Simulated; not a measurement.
```xyz
2
Lattice="2.6252 0.0000 0.0000 -1.3126 2.2735 0.0000 0.0000 0.0000 4.0655" Properties=species:S:1:pos:R:3 pbc="T T T"
Ru    0.0000    1.5157    0.0000
Mn    1.3126    0.7578    2.0328
```

Space group P-6m2; a structure from a database of computed crystals, not necessarily the ambient phase; computed pressure about −4 GPa in this cell; the program warned that a starting moment wasn't kept; spin-polarised, but the moments vanished.

Theory: Kohn-Sham DFT of a periodic cell, PBEsol, built-in PAW.

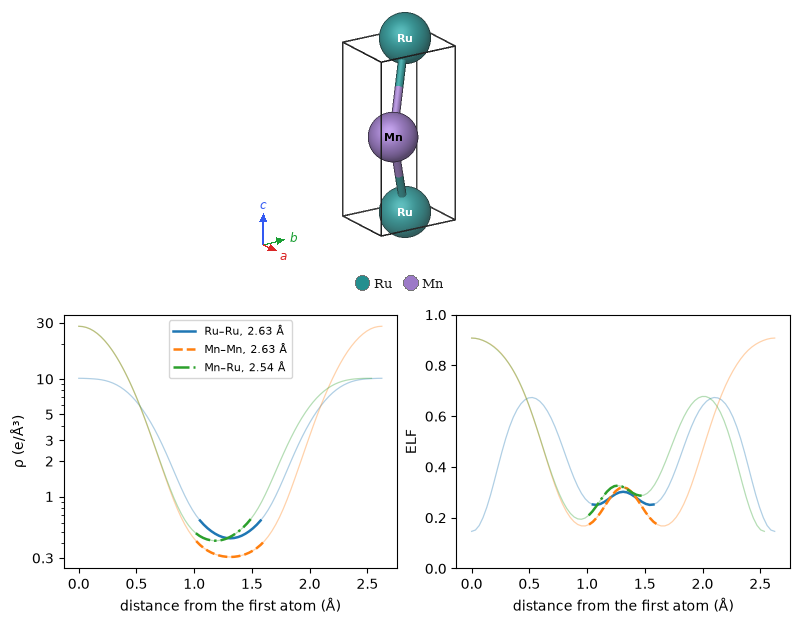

MnRu. Valence charge density (pseudo) and ELF along straight lines between neighbouring atoms. Thin, pale parts lie inside the atomic spheres. The structure is drawn too.

In a PAW calculation such maps are meaningful between the atoms, not at the nuclei.

What can be read from the curves?

Answer. Ru–Ru (2.63 Å): the density is about 0.44 e/Å³ at the midpoint; the ELF is about 0.30 at the midpoint.
Mn–Mn (2.63 Å): ρ at the midpoint is about 0.31 e/Å³; the ELF is about 0.30 at the midpoint.
Mn–Ru (2.54 Å): ρ is about 0.43 e/Å³ halfway; the ELF is about 0.35 at the midpoint.

Time and hardware: the PBEsol single point behind this (2 atoms in its input) took 36 s (wall time) on 2 threads of AMD EPYC 7R43 (Zen 3), with a peak memory of 0.44 GiB. Command: `dft run input.yaml --threads 2 --pin off --max-ram 5632MiB --backend cpu --events-out ev --progress --plain --runs-dir out`. The host was shared with other jobs. The program was a development build.
